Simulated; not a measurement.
# AlAsO₄ seen along its three axes

AlAsO₄, trigonal, space group P3₁21 (No. 152), with a = 5.035 Å and c = 11.255 Å. The picture shows the structure after relaxing cell and atoms with r²SCAN.

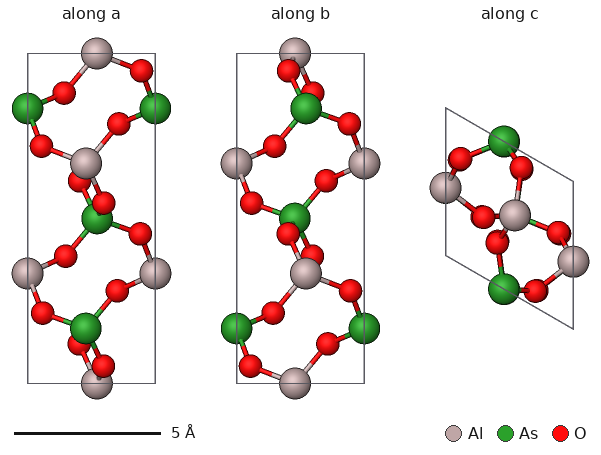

Down c the outline of the cell is a rhombus with angles of 60° and 120°, 5.04 Å on a side. The other two views show the cell's height c = 11.26 Å.

Atoms that lie behind one another merge in such a view: the 23 balls drawn show at 21 places down a, 21 places down b and 12 places down c.

Whether AlAsO₄ takes this structure at room conditions isn't tested here.

The run (cell relaxation, r2SCAN, AlAsO4, 18 atoms, k-mesh 6×6×3, cutoff 500 eV) took 79 s on 4 threads of Arm Neoverse V1, shared host.
